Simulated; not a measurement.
**C2H4OS: single points with varied inputs**

Aim: run C2H4OS under a spread of inputs, and see what each costs and gives.

Computed with an electronic-structure code, Gaussian basis. Level: the settings change from run to run.

## Step 1: The geometry

The geometry comes from an earlier relaxation with PBE0-D4 in a triple-zeta def2 set; it is a stationary point, not always the lowest conformer.

SMILES `SC1CO1`, 8 atoms, charge 0, spin multiplicity 1.

Atoms are counted from 1 here; the program's logs count them from 0.

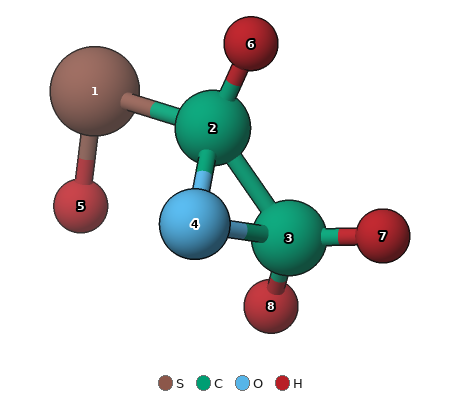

The structure; sulfur brown, carbon teal, oxygen blue, hydrogen red; atoms are numbered from 1 in the order of the file.

Coordinates:

```mol
C2H4OS
  3D, bonds by distance, orders not assigned

  8  8  0  0  0  0  0  0  0  0999 V2000
   -1.6813    0.5324   -0.7881 S   0  0
    0.0232    0.6026   -0.2807 C   0  0
    0.7660   -0.5143    0.2836 C   0  0
    0.3455    0.5834    1.0891 O   0  0
   -1.9996   -0.5639   -0.0814 H   0  0
    0.5520    1.3487   -0.8704 H   0  0
    1.8387   -0.5938    0.1246 H   0  0
    0.2477   -1.4523    0.4675 H   0  0
  1  2  8  0
  2  3  8  0
  3  4  8  0
  1  5  8  0
  2  6  8  0
  3  7  8  0
  3  8  8  0
  2  4  8  0
M  END
```

## Step 2: BHLYP/pcseg-2

This run has a point charge of -1.00 e beside it, D3(BJ) dispersion.

File in.yaml:

```yaml
crystal:
  periodic: [false, false, false]
  atoms:
    - {symbol: S, position_ang: [-1.681301, 0.532426, -0.788085]}
    - {symbol: C, position_ang: [0.023174, 0.602563, -0.280726]}
    - {symbol: C, position_ang: [0.766006, -0.514343, 0.283575]}
    - {symbol: O, position_ang: [0.345501, 0.583370, 1.089116]}
    - {symbol: H, position_ang: [-1.999585, -0.563886, -0.081369]}
    - {symbol: H, position_ang: [0.551979, 1.348723, -0.870388]}
    - {symbol: H, position_ang: [1.838734, -0.593802, 0.124585]}
    - {symbol: H, position_ang: [0.247692, -1.452253, 0.467491]}
basis:
  gaussian: {orbitals: pcseg-2, point_charges: [{charge: -1.00, position_ang: [6.445, 0.382, -0.101]}]}
hamiltonian: {xc: {name: BHLYP}, dispersion: d3bj}
```

On the command line:

```console
$ dft run in.yaml --threads 2 --pin off --events-out ev --progress --plain --max-ram 4352MiB
```

What it wrote:

```text
Functional definition: BHLYP
  name "BHLYP"
  cite "Becke, J. Chem. Phys. 98, 1372 (1993) doi:10.1063/1.464304"
  cite "Becke, Phys. Rev. A 38, 3098 (1988) doi:10.1103/PhysRevA.38.3098"
  cite "Lee, Yang & Parr, Phys. Rev. B 37, 785 (1988) doi:10.1103/PhysRevB.37.785"
  parameter a = 0.5
  exchange = (1 - a)*b88_x + a*exact_x
  correlation = lyp_c
1061 factors; their error is unknown
mean field evaluation 1: about -15016.5538 eV, gradient 3.8e1 eV
mean field evaluation 2: about -15016.4374 eV, gradient 4.1e1 eV
mean field evaluation 4: about -15019.6503 eV, gradient 2.4e0 eV
mean field evaluation 8: about -15019.6635 eV, gradient 3.1e-2 eV
mean field evaluation 16: about -15019.8372 eV, gradient 3.8e-5 eV
mean field -15019.83719918 eV, -551.9688362584 hartree, gradient 3.8e-5 eV, S^2 0.000000; 0 other end points of the search recorded, 0 dependent functions left out
reference -15019.83735909 eV, -551.9688421350 hartree; 20, 20 occupied and 160, 160 virtual orbitals, 1061 factors
Total energy: -15020.03830325 eV, -551.9762266969 hartree
```

Wall time 2.5 s (2 threads of Arm Neoverse V1, shared host).

## Step 3: wB97X/def2-TZVPP

Set apart from the defaults: unrestricted orbitals.

in.yaml, as its differences from that of step 2:

```diff
@@ -12,3 +12,5 @@
 basis:
-  gaussian: {orbitals: pcseg-2, point_charges: [{charge: -1.00, position_ang: [6.445, 0.382, -0.101]}]}
-hamiltonian: {xc: {name: BHLYP}, dispersion: d3bj}
+  gaussian: {orbitals: def2-TZVPP}
+magnetization: {spin_polarized: true, initial_magnetization: 0}
+hamiltonian: {xc: {name: wB97X}}
+output: {forces: true}
```

Launched as before.

What it wrote:

```text
Functional definition: wB97X
  name "wB97X"
  cite "Chai & Head-Gordon, J. Chem. Phys. 128, 084106 (2008) doi:10.1063/1.2834918"
  cite "Becke, J. Chem. Phys. 107, 8554 (1997) doi:10.1063/1.475007"
  parameter omega = 0.3/bohr
  parameter cx = 0.157706
  parameter cx1 = 0.726479
  parameter cx2 = 1.04760
  parameter cx3 = -5.70635
  parameter cx4 = 13.2794
  parameter css1 = -4.33879
  parameter css2 = 18.2308
  parameter css3 = -31.7430
  parameter css4 = 17.2901
  parameter cos1 = 2.37031
  parameter cos2 = -11.3995
  parameter cos3 = 6.58405
  parameter cos4 = -3.78132
  # The coefficients of nought are those of the uniform gas.
  exchange = spin_sum(e_x_unif_sr(omega)*poly(b97_u_x, 1 - cx, cx1, cx2, cx3, cx4)) + cx*exact_x_sr(omega)
      + exact_x_lr(omega)
  correlation = spin_sum(e_c_pw_same_spin*poly(b97_u_same, 1, css1, css2, css3, css4))
      + integral(e_c_pw_opposite_spin*poly(b97_u_opposite, 1, cos1, cos2, cos3, cos4))
1038 factors; their error is unknown
234 factors; integrals over basis functions are off by at most 1.1e-5 eV
mean field evaluation 1: about -15018.5301 eV, gradient 2.5e1 eV
mean field evaluation 2: about -15018.6961 eV, gradient 2.7e1 eV
mean field evaluation 4: about -15021.1015 eV, gradient 1.3e0 eV
mean field evaluation 8: about -15021.1011 eV, gradient 5.6e-2 eV
mean field evaluation 16: about -15021.1011 eV, gradient 6.8e-5 eV
mean field -15021.10111303 eV, -552.0152842359 hartree, gradient 6.8e-5 eV, S^2 0.000000; 0 other end points of the search recorded, 0 dependent functions left out
the calculation of the forces begins
reference -15021.10108561 eV, -552.0152832280 hartree; 20, 20 occupied and 171, 171 virtual orbitals, 1038 factors
Total energy: -15021.10108561 eV, -552.0152832280 hartree
Atom 0 at    -1.681301     0.532426    -0.788085 Å, force     0.002981    -0.148764     0.125768 eV/Å
Atom 1 at     0.023174     0.602563    -0.280726 Å, force     0.048119     0.050593    -0.055041 eV/Å
Atom 2 at     0.766006    -0.514343     0.283575 Å, force     0.011685    -0.020181    -0.017304 eV/Å
Atom 3 at     0.345501     0.583370     1.089116 Å, force    -0.022324    -0.021147    -0.043130 eV/Å
Atom 4 at    -1.999585    -0.563886    -0.081369 Å, force     0.021482     0.123344    -0.079728 eV/Å
Atom 5 at     0.551979     1.348723    -0.870388 Å, force    -0.014056    -0.048395     0.056706 eV/Å
Atom 6 at     1.838734    -0.593802     0.124585 Å, force    -0.072519     0.010446     0.014535 eV/Å
Atom 7 at     0.247692    -1.452253     0.467491 Å, force     0.024632     0.054103    -0.001805 eV/Å
Dipole moment:     0.200395    -0.313470    -0.183391 e Å
```

It took 14 s on 2 threads of Arm Neoverse V1, shared host; peak memory 0.62 GiB.

Largest force 0.195 eV/Å, dipole 1.99 D, ⟨S²⟩ 0.000.

## Step 4: r2SCANh/def2-TZVP

Options: density fitting with cc-pVTZ-jkfit, the search for lower states set to off.

in.yaml, as its differences from that of step 3:

```diff
@@ -12,5 +12,4 @@
 basis:
-  gaussian: {orbitals: def2-TZVPP}
-magnetization: {spin_polarized: true, initial_magnetization: 0}
-hamiltonian: {xc: {name: wB97X}}
-output: {forces: true}
+  gaussian: {orbitals: def2-TZVP, fitting: {mean_field: cc-pVTZ-jkfit}}
+hamiltonian: {xc: {name: r2SCANh}}
+scf: {lower_state_search: off}
```

Same command.

What it wrote:

```text
Functional definition: r2SCANh
  name "r2SCANh"
  cite "Bursch, Neugebauer, Ehlert & Grimme, J. Chem. Phys. 156, 134105 (2022) doi:10.1063/5.0086040"
  cite "Furness, Kaplan, Ning, Perdew & Sun, J. Phys. Chem. Lett. 11, 8208 (2020) doi:10.1021/acs.jpclett.0c02405"
  cite "Furness, Kaplan, Ning, Perdew & Sun, J. Phys. Chem. Lett. 11, 9248 (2020) doi:10.1021/acs.jpclett.0c03077"
  parent r2scan
  parameter a = 0.1
  parameter k0 = 0.174
  parameter k1 = 0.065
  parameter a1 = 4.9479
  exchange = (1 - a)*r2scan_x(k0 = k0, k1 = k1, a1 = a1) + a*exact_x
  correlation = r2scan_c
these checks for a lower state are left out or cut short: stability, starts, cluster_reference, orbital_swaps, neighbouring_geometries, increment
478 factors; integrals over basis functions are off by at most 6.8e-1 eV
mean field evaluation 1: about -15014.0562 eV, gradient 4.7e1 eV
mean field evaluation 2: about -15008.4742 eV, gradient 6.9e1 eV
mean field evaluation 4: about -15018.8114 eV, gradient 5.1e0 eV
mean field evaluation 8: about -15018.8594 eV, gradient 1.6e-1 eV
mean field evaluation 16: about -15018.8594 eV, gradient 5.8e-6 eV
mean field -15018.85939416 eV, -551.9329025867 hartree, gradient 5.9e-6 eV, S^2 0.000000; 0 other end points of the search recorded, 0 dependent functions left out
reference -15018.85940284 eV, -551.9329029057 hartree; 20, 20 occupied and 134, 134 virtual orbitals, 478 factors
Total energy: -15018.85940284 eV, -551.9329029057 hartree
Checks for a lower state left out: stability, starts, cluster_reference, orbital_swaps, neighbouring_geometries, increment
```

Wall time 1.9 s (2 threads of Arm Neoverse V1, shared host).

## Step 5: r2SCAN0/6-31++G**

Options: charge +1, multiplicity 2, atoms shaken by 0.03 Å, density fitting with cc-pVTZ-jkfit, a point charge of 1.00 e beside it, D3(BJ) with three-body dispersion.

File in.yaml:

```yaml
crystal:
  periodic: [false, false, false]
  atoms:
    - {symbol: S, position_ang: [-1.689684, 0.486232, -0.778733]}
    - {symbol: C, position_ang: [-0.017152, 0.578493, -0.232089]}
    - {symbol: C, position_ang: [0.759954, -0.511743, 0.287990]}
    - {symbol: O, position_ang: [0.314286, 0.568922, 1.086730]}
    - {symbol: H, position_ang: [-1.988337, -0.567998, -0.029591]}
    - {symbol: H, position_ang: [0.552600, 1.349974, -0.909459]}
    - {symbol: H, position_ang: [1.863518, -0.633652, 0.140853]}
    - {symbol: H, position_ang: [0.214550, -1.429742, 0.439059]}
basis:
  gaussian: {orbitals: "6-31++G**", fitting: {mean_field: cc-pVTZ-jkfit}, point_charges: [{charge: 1.00, position_ang: [5.422, -0.485, 0.338]}]}
total_charge: 1
magnetization: {spin_polarized: true, initial_magnetization: 1}
hamiltonian: {xc: {name: r2SCAN0}, dispersion: d3bjatm}
```

The command is unchanged.

What it wrote:

```text
Functional definition: r2SCAN0
  name "r2SCAN0"
  cite "Bursch, Neugebauer, Ehlert & Grimme, J. Chem. Phys. 156, 134105 (2022) doi:10.1063/5.0086040"
  cite "Furness, Kaplan, Ning, Perdew & Sun, J. Phys. Chem. Lett. 11, 8208 (2020) doi:10.1021/acs.jpclett.0c02405"
  cite "Furness, Kaplan, Ning, Perdew & Sun, J. Phys. Chem. Lett. 11, 9248 (2020) doi:10.1021/acs.jpclett.0c03077"
  parent r2scan
  parameter a = 0.25
  parameter k0 = 0.174
  parameter k1 = 0.065
  parameter a1 = 4.9479
  exchange = (1 - a)*r2scan_x(k0 = k0, k1 = k1, a1 = a1) + a*exact_x
  correlation = r2scan_c
478 factors; integrals over basis functions are off by at most 3.0e-1 eV
mean field evaluation 1: about -14989.1809 eV, gradient 5.6e1 eV
mean field evaluation 2: about -14886.8076 eV, gradient 1.3e2 eV
mean field evaluation 4: about -15003.3109 eV, gradient 1.2e1 eV
mean field evaluation 8: about -15003.9447 eV, gradient 2.2e-1 eV
mean field evaluation 16: about -15003.9452 eV, gradient 1.0e-3 eV
mean field -15003.94516817 eV, -551.3848148909 hartree, gradient 4.6e-5 eV, S^2 0.757901; 2 other end points of the search recorded, 0 dependent functions left out
reference -15003.94519874 eV, -551.3848160145 hartree; 20, 19 occupied and 84, 85 virtual orbitals, 478 factors
Total energy: -15003.98955046 eV, -551.3864459099 hartree
```

It took 6 s on 2 threads of Arm Neoverse V1, shared host.

⟨S²⟩ 0.758.

## Step 6: CAM-B3LYP/aug-cc-pVDZ

Set apart from the defaults: unrestricted orbitals, the search for lower states set to full.

File in.yaml:

```yaml
crystal:
  periodic: [false, false, false]
  atoms:
    - {symbol: S, position_ang: [-1.681301, 0.532426, -0.788085]}
    - {symbol: C, position_ang: [0.023174, 0.602563, -0.280726]}
    - {symbol: C, position_ang: [0.766006, -0.514343, 0.283575]}
    - {symbol: O, position_ang: [0.345501, 0.583370, 1.089116]}
    - {symbol: H, position_ang: [-1.999585, -0.563886, -0.081369]}
    - {symbol: H, position_ang: [0.551979, 1.348723, -0.870388]}
    - {symbol: H, position_ang: [1.838734, -0.593802, 0.124585]}
    - {symbol: H, position_ang: [0.247692, -1.452253, 0.467491]}
basis:
  gaussian: {orbitals: aug-cc-pVDZ}
magnetization: {spin_polarized: true, initial_magnetization: 0}
hamiltonian: {xc: {name: CAM-B3LYP}}
scf: {lower_state_search: full}
```

Same command.

What it wrote:

```text
Functional definition: CAM-B3LYP
  name "CAM-B3LYP"
  cite "Yanai, Tew & Handy, Chem. Phys. Lett. 393, 51 (2004) doi:10.1016/j.cplett.2004.06.011"
  cite "Iikura, Tsuneda, Yanai & Hirao, J. Chem. Phys. 115, 3540 (2001) doi:10.1063/1.1383587"
  cite "Becke, Phys. Rev. A 38, 3098 (1988) doi:10.1103/PhysRevA.38.3098"
  cite "Lee, Yang & Parr, Phys. Rev. B 37, 785 (1988) doi:10.1103/PhysRevB.37.785"
  cite "Vosko, Wilk & Nusair, Can. J. Phys. 58, 1200 (1980) doi:10.1139/p80-159"
  parameter alpha = 0.19
  parameter beta = 0.46
  parameter omega = 0.33/bohr
  parameter ac = 0.81
  # Exact exchange under (alpha + beta erf(omega r))/r, Becke's under what is left of 1/r.
  exchange = (1 - alpha - beta)*b88_x + beta*b88_x_sr(omega) + alpha*exact_x + beta*exact_x_lr(omega)
  correlation = (1 - ac)*vwn5_c + ac*lyp_c
1235 factors; their error is unknown
575 factors; integrals over basis functions are off by at most 1.4e-5 eV
mean field evaluation 1: about -15015.1665 eV, gradient 2.9e1 eV
mean field evaluation 2: about -15014.0416 eV, gradient 3.6e1 eV
mean field evaluation 4: about -15019.0034 eV, gradient 2.0e0 eV
mean field evaluation 8: about -15019.0200 eV, gradient 2.6e-2 eV
mean field evaluation 16: about -15019.0772 eV, gradient 2.9e-5 eV
mean field -15019.07721383 eV, -551.9409073122 hartree, gradient 2.9e-5 eV, S^2 0.000000; 0 other end points of the search recorded, 0 dependent functions left out
reference -15019.07736535 eV, -551.9409128802 hartree; 20, 20 occupied and 112, 112 virtual orbitals, 1235 factors
Total energy: -15019.07736535 eV, -551.9409128802 hartree
```

Wall time 5.5 s (2 threads of Arm Neoverse V1, shared host); peak memory 0.48 GiB.

⟨S²⟩ 0.000.

[end of part 1 of 2]
